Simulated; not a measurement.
## Geometry relaxation, with input and output: SrC2 (part 1 of 2)

- system: SrC2 (3 atoms in the cell)
- method: DFT LDA, scalar-relativistic, plane waves, PAW, no spin polarisation

The structure derives from an entry of the Crystallography Open Database. It belongs to a series of runs on one base structure; here: relaxed at 15 GPa. Figures and captions count atoms from 1; the log counts them from 0 in places.

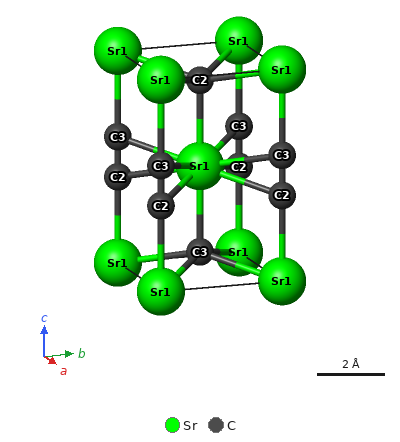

Figure 1. The starting structure (ball-and-stick view of the cell 2 times as large as that of the calculation, set on its symmetry axes, seen slightly off an axis; atoms are numbered from 1 in the order of the input). An atom can appear more than once, as a periodic image. Near neighbours in the periodic cell (some may lie outside the picture): Sr has 10 C at 2.66 to 2.81 Å; C has 1 C at 1.25 Å and 5 Sr at 2.66 to 2.81 Å.

## Summary

- outcome: converged
- space group (tolerance 0.01 Å): I4/mmm (139)
- electrons treated: 18
- free energy: −3929.5989 eV
- Fermi energy: 7.034 eV
- gap on the k-point mesh: 0.52 eV
- pressure: 15.00 GPa
- final volume: 44.65 Å³
- largest force (length of the vector) at the end: under 0.001 eV/Å
- final cell: a = 4.153 Å, b = 4.153 Å, c = 4.153 Å, α = 126.62°, β = 126.62°, γ = 78.87°
- hardware: 1 thread of Intel Xeon (Sapphire Rapids), 16 GiB of memory available, shared host
- wall time: 30 s
- peak memory: 0.41 GiB

## Remarks

The cell was relaxed to the target pressure of the input; what is minimised is then the enthalpy E + pV.

## Input file
```yaml
crystal:
  lattice:
    - [-1.939409132, 1.939409132, 3.2879871658]
    - [1.939409132, -1.939409132, 3.2879871658]
    - [1.939409132, 1.939409132, -3.2879871658]
  atoms:
    - { symbol: Sr, position: [0.0, 0.0, 0.0] }
    - { symbol: C, position: [0.4050882625, 0.4050882625, 0.0] }
    - { symbol: C, position: [0.5949117375, 0.5949117375, 0.0] }
basis:
  ecutwfc: 420
kpoints:
  mp_grid: { grid: [10, 10, 10] }
hamiltonian:
  xc: lda
scf:
  occupations: { method: fixed }
output:
  forces: true
  stress: true
  eigenvalues: true
relax:
  adjacent_minimum: "off"
  f_tol: 0.001
  max_steps: 60
  cell: { stress_tol: 0.02, p_target: 15.0 }
```

Run as:
```bash
dft run input.yaml --threads 1 --pin off --max-ram 3072MiB --backend cpu --events-out ev --progress --plain --runs-dir out
```

## What the program printed
```
Engine: dft, x86_64-unknown-linux-gnu
Pseudopotentials: kind: paw
Pseudopotential: Sr, paw, valence charge 10, recommended cutoff 420 eV (normal), Sr.paw
Pseudopotential: C, paw, valence charge 4, recommended cutoff 420 eV (normal), C.paw
Functional definition: SPW92
  exchange = slater_x
  correlation = pw_c
Crystal: 3 atoms, lattice volume = 49.469 Å³
Basis set: ecut = 420 eV, 967 PW (Γ)
Bands: 13, of which v1, the nominal top of the filled ones, is band 9 counted from 1 (8 counted from 0)
Symmetry: 16 space group operations
Space group: I4/mmm (ITA 139), of the structure as read, at distance tolerance 3.7e-5 Å
k-points: 102 of 1000
Non-local potential: Sr, projectors of the file, l = 0: 3, l = 1: 2, l = 2: 2
Non-local potential: C, projectors of the file, l = 0: 2, l = 1: 2, l = 2: 1
PAW form: soft (Blöchl's): semilocal exchange-correlation on the pseudo side does not see the compensation charge
PAW frozen core: Sr, regenerated for the run's functional, and the local potential with it (the file was generated under x = pbe(κ = 0.804, μ = 0.2195149727645171), c = pbe(β = 0.06672455060314922))
PAW frozen core: C, regenerated for the run's functional, and the local potential with it (the file was generated under x = pbe(κ = 0.804, μ = 0.2195149727645171), c = pbe(β = 0.06672455060314922))
PAW one-centre angular grid: Sr, 110 points (default); XC on 64 Gauss nodes
PAW one-centre angular grid: C, 110 points (default); XC on 64 Gauss nodes
Initial density: superposition of atomic densities (neutral atoms: chi_scale 0, normalization atom), corrected by the library's trained network
Initial wavefunctions: pseudopotential atomic-orbital guess
Functional: x = slater, c = lda
SCF iter   1: F=—  HF=-3929.892531 eV  |F-HF|=—  |Δ(HF+E_count)|=         —  Δρ=6.23e-3  dr2=1.36e-2  ethr=1.77e-3  ⟨swp⟩=5.2  Hψ=7775  notcnv=0  defer=174
preconditioner: auto → none  [insulator: Δε(μ)=0.911 eV  Ē_g=13.846 eV  n_scr=14 (ndim 8)  ℏωp=21.1 eV  f_vac=0.000  ε∞_Penn≈3.3]
SCF iter   2: F=—  HF=-3929.887807 eV  |F-HF|=—  |Δ(HF+E_count)|=   4.72e-3  Δρ=2.63e-3  dr2=1.22e-3  ethr=7.56e-5  ⟨swp⟩=2.2  Hψ=2823  notcnv=0  defer=201
SCF iter   3: F=—  HF=-3929.887395 eV  |F-HF|=—  |Δ(HF+E_count)|=   4.12e-4  Δρ=8.01e-4  dr2=1.66e-4  ethr=6.77e-6  ⟨swp⟩=2.8  Hψ=2194  notcnv=0  defer=201
SCF iter   4: F=—  HF=-3929.887335 eV  |F-HF|=—  |Δ(HF+E_count)|=   6.06e-5  Δρ=1.06e-4  dr2=4.71e-6  ethr=9.20e-7  ⟨swp⟩=2.0  Hψ=1739  notcnv=0  defer=141
SCF iter   5: F=—  HF=-3929.887332 eV  |F-HF|=—  |Δ(HF+E_count)|=   2.75e-6  Δρ=1.98e-5  dr2=2.00e-7  ethr=2.62e-8  ⟨swp⟩=2.4  Hψ=2105  notcnv=0  defer=25
SCF iter   6: F=-3929.887332 eV  HF=-3929.887332 eV  |F-HF|=7.78e-9  |Δ(HF+E_count)|=   4.97e-8  Δρ=4.19e-6  dr2=1.04e-8  ethr=5.56e-10  ⟨swp⟩=9.1  Hψ=7981  notcnv=0
SCF 1 converged in 6 iterations: F = -3929.887332 eV  dr2 = 1.04e-8
  greatest PAW one-centre occupation: 0.987 electrons in one spin orbital (limit 2), on the Sr atom at site 0 (counted from 0), in its partial waves of l = 0
relax step   1: F+E_penalty+E_count = -3929.88733187 eV  Δ(F+E_penalty+E_count) = +0.000e0 eV  max|allowed force component| = 4.672e-5 eV/Å  Δτ_max = 0.0000 Å  P = +4.998 GPa  Ω = 49.469 Å³  (6 SCF iters, dr2 threshold 1.00e-7 eV, accepted)
Crystal: 3 atoms, lattice volume = 42.887 Å³
Basis set: ecut = 420 eV, 839 PW (Γ)
Initial density: handed on by an earlier stage of this run
Initial wavefunctions: those handed on with the density
iter 1 solved again at ethr=4.92e-4 eV; its pass at ethr=3.10e-3 eV (dr2=8.86e-2 eV) is discarded
SCF iter   1: F=—  HF=-3929.439714 eV  |F-HF|=—  |Δ(HF+E_count)|=         —  Δρ=1.34e-2  dr2=8.86e-2  ethr=4.92e-4  ⟨swp⟩=1.0  Hψ=8693  notcnv=0  defer=119
preconditioner: auto → none  [insulator: Δε(μ)=0.505 eV  Ē_g=14.134 eV  n_scr=10 (ndim 8)  ℏωp=22.7 eV  f_vac=0.000  ε∞_Penn≈3.6]
SCF iter   2: F=—  HF=-3929.409881 eV  |F-HF|=—  |Δ(HF+E_count)|=   2.98e-2  Δρ=3.81e-3  dr2=5.43e-3  ethr=4.92e-4  ⟨swp⟩=2.3  Hψ=2067  notcnv=0  defer=193
SCF iter   3: F=—  HF=-3929.408130 eV  |F-HF|=—  |Δ(HF+E_count)|=   1.75e-3  Δρ=1.80e-3  dr2=8.10e-4  ethr=3.02e-5  ⟨swp⟩=2.9  Hψ=2142  notcnv=0  defer=200
SCF iter   4: F=—  HF=-3929.407964 eV  |F-HF|=—  |Δ(HF+E_count)|=   1.66e-4  Δρ=7.31e-4  dr2=1.53e-4  ethr=4.50e-6  ⟨swp⟩=1.0  Hψ=1326  notcnv=0  defer=199
SCF iter   5: F=—  HF=-3929.407922 eV  |F-HF|=—  |Δ(HF+E_count)|=   4.18e-5  Δρ=1.56e-4  dr2=6.23e-6  ethr=8.51e-7  ⟨swp⟩=2.2  Hψ=2141  notcnv=0  defer=55
SCF iter   6: F=-3929.407920 eV  HF=-3929.407920 eV  |F-HF|=5.37e-8  |Δ(HF+E_count)|=   1.45e-6  Δρ=2.24e-5  dr2=1.33e-7  ethr=1.67e-9  ⟨swp⟩=8.3  Hψ=9910  notcnv=0
SCF 2 converged in 6 iterations: F = -3929.407920 eV  dr2 = 1.33e-7
relax step   2: F+E_penalty+E_count = -3929.40792043 eV  Δ(F+E_penalty+E_count) = +4.794e-1 eV  max|allowed force component| = 4.228e-1 eV/Å  Δτ_max = 0.0253 Å  P = +20.172 GPa  Ω = 42.887 Å³  energy of the carried Pulay correction = +1.146e-2 eV  (6 SCF iters, dr2 threshold 3.00e-7 eV, accepted)
Crystal: 3 atoms, lattice volume = 44.964 Å³
Basis set: ecut = 420 eV, 863 PW (Γ)
iter 1 solved again at ethr=5.41e-5 eV; its pass at ethr=3.10e-3 eV (dr2=9.73e-3 eV) is discarded
SCF iter   1: F=—  HF=-3929.636421 eV  |F-HF|=—  |Δ(HF+E_count)|=         —  Δρ=4.53e-3  dr2=9.77e-3  ethr=5.41e-5  ⟨swp⟩=1.5  Hψ=7956  notcnv=0  defer=163
preconditioner: auto → none  [insulator: Δε(μ)=0.483 eV  Ē_g=13.971 eV  n_scr=10 (ndim 8)  ℏωp=22.2 eV  f_vac=0.000  ε∞_Penn≈3.5]
SCF iter   2: F=—  HF=-3929.633318 eV  |F-HF|=—  |Δ(HF+E_count)|=   3.10e-3  Δρ=1.49e-3  dr2=7.74e-4  ethr=5.41e-5  ⟨swp⟩=2.1  Hψ=2016  notcnv=0  defer=195
SCF iter   3: F=—  HF=-3929.633085 eV  |F-HF|=—  |Δ(HF+E_count)|=   2.33e-4  Δρ=6.81e-4  dr2=1.20e-4  ethr=4.30e-6  ⟨swp⟩=2.2  Hψ=1972  notcnv=0  defer=200
SCF iter   4: F=—  HF=-3929.633058 eV  |F-HF|=—  |Δ(HF+E_count)|=   2.67e-5  Δρ=1.04e-4  dr2=1.73e-6  ethr=6.69e-7  ⟨swp⟩=2.5  Hψ=2097  notcnv=0  defer=68
SCF iter   5: F=-3929.633058 eV  HF=-3929.633058 eV  |F-HF|=2.24e-9  |Δ(HF+E_count)|=   1.57e-7  Δρ=1.31e-5  dr2=2.66e-8  ethr=1.67e-9  ⟨swp⟩=9.1  Hψ=9023  notcnv=0
SCF 3 converged in 5 iterations: F = -3929.633058 eV  dr2 = 2.66e-8
relax step   3: F+E_penalty+E_count = -3929.63305791 eV  Δ(F+E_penalty+E_count) = -2.251e-1 eV  max|allowed force component| = 5.384e-2 eV/Å  Δτ_max = 0.0125 Å  P = +14.298 GPa  Ω = 44.964 Å³  energy of the carried Pulay correction = +7.657e-3 eV  (5 SCF iters, dr2 threshold 3.00e-7 eV, accepted)
Crystal: 3 atoms, lattice volume = 44.729 Å³
iter 1 solved again at ethr=1.48e-6 eV; its pass at ethr=3.10e-3 eV (dr2=2.67e-4 eV) is discarded
SCF iter   1: F=—  HF=-3929.612102 eV  |F-HF|=—  |Δ(HF+E_count)|=         —  Δρ=6.31e-4  dr2=2.40e-4  ethr=1.48e-6  ⟨swp⟩=2.0  Hψ=7752  notcnv=0  defer=189
preconditioner: auto → none  [insulator: Δε(μ)=0.541 eV  Ē_g=14.014 eV  n_scr=10 (ndim 8)  ℏωp=22.2 eV  f_vac=0.000  ε∞_Penn≈3.5]
SCF iter   2: F=—  HF=-3929.612020 eV  |F-HF|=—  |Δ(HF+E_count)|=   8.17e-5  Δρ=1.51e-4  dr2=1.25e-5  ethr=1.33e-6  ⟨swp⟩=2.0  Hψ=2029  notcnv=0  defer=200
SCF iter   3: F=—  HF=-3929.612016 eV  |F-HF|=—  |Δ(HF+E_count)|=   4.30e-6  Δρ=6.08e-5  dr2=1.14e-6  ethr=6.92e-8  ⟨swp⟩=2.0  Hψ=1778  notcnv=0  defer=198
SCF iter   4: F=-3929.612015 eV  HF=-3929.612015 eV  |F-HF|=4.05e-9  |Δ(HF+E_count)|=   2.96e-7  Δρ=1.33e-5  dr2=3.56e-8  ethr=1.67e-9  ⟨swp⟩=9.6  Hψ=8625  notcnv=0
SCF 4 converged in 4 iterations: F = -3929.612015 eV  dr2 = 3.56e-8
relax step   4: F+E_penalty+E_count = -3929.61201531 eV  Δ(F+E_penalty+E_count) = +2.104e-2 eV  max|allowed force component| = 1.935e-2 eV/Å  Δτ_max = 0.0001 Å  P = +14.932 GPa  Ω = 44.729 Å³  energy of the carried Pulay correction = +8.076e-3 eV  (4 SCF iters, dr2 threshold 3.00e-7 eV, accepted)
Crystal: 3 atoms, lattice volume = 44.708 Å³
iter 1 solved again at ethr=4.32e-8 eV; its pass at ethr=3.10e-3 eV (dr2=7.78e-6 eV) is discarded
SCF iter   1: F=—  HF=-3929.610097 eV  |F-HF|=—  |Δ(HF+E_count)|=         —  Δρ=1.15e-4  dr2=7.53e-6  ethr=4.32e-8  ⟨swp⟩=2.2  Hψ=7549  notcnv=0
preconditioner: auto → none  [insulator: Δε(μ)=0.531 eV  Ē_g=14.013 eV  n_scr=10 (ndim 8)  ℏωp=22.2 eV  f_vac=0.000  ε∞_Penn≈3.5]
SCF iter   2: F=—  HF=-3929.610094 eV  |F-HF|=—  |Δ(HF+E_count)|=   2.55e-6  Δρ=2.99e-5  dr2=3.91e-7  ethr=4.19e-8  ⟨swp⟩=2.0  Hψ=1834  notcnv=0
SCF iter   3: F=—  HF=-3929.610094 eV  |F-HF|=—  |Δ(HF+E_count)|=   1.15e-7  Δρ=1.28e-5  dr2=2.84e-8  ethr=1.30e-10  ⟨swp⟩=8.4  Hψ=8804  notcnv=0
SCF iter   4: F=-3929.610094 eV  HF=-3929.610094 eV  |F-HF|=3.52e-10  |Δ(HF+E_count)|=  1.66e-10  Δρ=3.05e-6  dr2=1.23e-9  ethr=1.30e-10  ⟨swp⟩=5.0  Hψ=4707  notcnv=0
SCF 5 converged in 4 iterations: F = -3929.610094 eV  dr2 = 1.23e-9
relax step   5: F+E_penalty+E_count = -3929.61009429 eV  Δ(F+E_penalty+E_count) = +1.921e-3 eV  max|allowed force component| = 1.440e-3 eV/Å  Δτ_max = 0.0002 Å  P = +15.006 GPa  Ω = 44.708 Å³  energy of the carried Pulay correction = +8.113e-3 eV  (4 SCF iters, dr2 threshold 2.34e-8 eV, accepted)
iter 1 solved again at ethr=9.40e-11 eV; its pass at ethr=3.10e-3 eV (dr2=1.69e-8 eV) is discarded
SCF iter   1: F=—  HF=-3929.610147 eV  |F-HF|=—  |Δ(HF+E_count)|=         —  Δρ=8.99e-6  dr2=2.08e-8  ethr=9.40e-11  ⟨swp⟩=3.1  Hψ=8322  notcnv=0
preconditioner: auto → none  [insulator: Δε(μ)=0.529 eV  Ē_g=14.012 eV  n_scr=10 (ndim 8)  ℏωp=22.2 eV  f_vac=0.000  ε∞_Penn≈3.5]
SCF iter   2: F=—  HF=-3929.610147 eV  |F-HF|=—  |Δ(HF+E_count)|=   6.18e-9  Δρ=3.74e-6  dr2=2.53e-9  ethr=9.40e-11  ⟨swp⟩=2.0  Hψ=1836  notcnv=0
SCF iter   3: F=-3929.610147 eV  HF=-3929.610147 eV  |F-HF|=1.33e-10  |Δ(HF+E_count)|=  4.23e-10  Δρ=1.31e-6  dr2=3.24e-10  ethr=6.22e-12  ⟨swp⟩=5.3  Hψ=5358  notcnv=0
SCF 6 converged in 3 iterations: F = -3929.610147 eV  dr2 = 3.24e-10
relax step   6: F+E_penalty+E_count = -3929.61014739 eV  Δ(F+E_penalty+E_count) = -5.310e-5 eV  max|allowed force component| = 1.871e-4 eV/Å  Δτ_max = 0.0000 Å  P = +15.001 GPa  Ω = 44.708 Å³  energy of the carried Pulay correction = +8.112e-3 eV  (3 SCF iters, dr2 threshold 1.12e-9 eV, accepted)
Initial wavefunctions: pseudopotential atomic-orbital guess (no wavefunctions were taken with the density)
iter 1 solved again at ethr=1.55e-6 eV; its pass at ethr=3.10e-3 eV (dr2=2.79e-4 eV) is discarded
SCF iter   1: F=—  HF=-3929.604727 eV  |F-HF|=—  |Δ(HF+E_count)|=         —  Δρ=3.33e-4  dr2=7.55e-6  ethr=1.55e-6  ⟨swp⟩=3.8  Hψ=11880  notcnv=0  defer=202
SCF iter   2: F=—  HF=-3929.604728 eV  |F-HF|=—  |Δ(HF+E_count)|=   1.67e-6  Δρ=1.61e-4  dr2=1.60e-6  ethr=4.20e-8  ⟨swp⟩=2.0  Hψ=1846  notcnv=0  defer=190
SCF iter   3: F=—  HF=-3929.604730 eV  |F-HF|=—  |Δ(HF+E_count)|=   1.11e-6  Δρ=4.81e-5  dr2=3.22e-7  ethr=8.86e-9  ⟨swp⟩=2.0  Hψ=1738  notcnv=0  defer=154
SCF iter   4: F=—  HF=-3929.604730 eV  |F-HF|=—  |Δ(HF+E_count)|=   1.77e-8  Δρ=2.80e-6  dr2=1.06e-9  ethr=1.79e-9  ⟨swp⟩=2.0  Hψ=1820  notcnv=0  defer=154
SCF iter   5: F=—  HF=-3929.604730 eV  |F-HF|=—  |Δ(HF+E_count)|=  5.21e-10  Δρ=4.31e-7  dr2=8.92e-11  ethr=5.88e-12  ⟨swp⟩=2.7  Hψ=2463  notcnv=0  defer=154
SCF iter   6: F=-3929.604730 eV  HF=-3929.604730 eV  |F-HF|=1.36e-12  |Δ(HF+E_count)|=  3.18e-11  Δρ=7.71e-8  dr2=2.03e-12  ethr=1.00e-12  ⟨swp⟩=10.0  Hψ=10186  notcnv=0
SCF 7 converged in 6 iterations: F = -3929.604730 eV  dr2 = 2.03e-12
relax step   7: F+E_penalty+E_count = -3929.60472962 eV  Δ(F+E_penalty+E_count) = +5.418e-3 eV  max|allowed force component| = 5.448e-3 eV/Å  Δτ_max = 0.0000 Å  P = +14.838 GPa  Ω = 44.708 Å³  stress off target by 1.71e-1 GPa  SCF on the basis re-selected at this cell (its energy is not comparable with the rows above)  (6 SCF iters)
basis re-selected at this cell: Δ(F+E_penalty+E_count) = +5.418e-3 eV, ΔP = -0.163 GPa vs the last step (what re-selecting the basis moved, of the pressure what is left beyond the Pulay correction that the steps carried, after the strain that the cell walked since its last selection, with what the two solves' SCF thresholds leave and, on support functions, any second-order correction that the steps lacked; it is no measure of the basis error at this ecutwfc). This SCF's stress stands 1.71e-1 GPa from its target on what of the cell is left free (relax.cell.stress_tol is 2.00e-2 GPa) and its largest allowed force component is 5.45e-3 eV/Å (relax.f_tol is 1.00e-3 eV/Å): not within both, so this SCF does not close the relaxation
Crystal: 3 atoms, lattice volume = 44.645 Å³
iter 1 solved again at ethr=6.59e-8 eV; its pass at ethr=3.10e-3 eV (dr2=1.19e-5 eV) is discarded
```
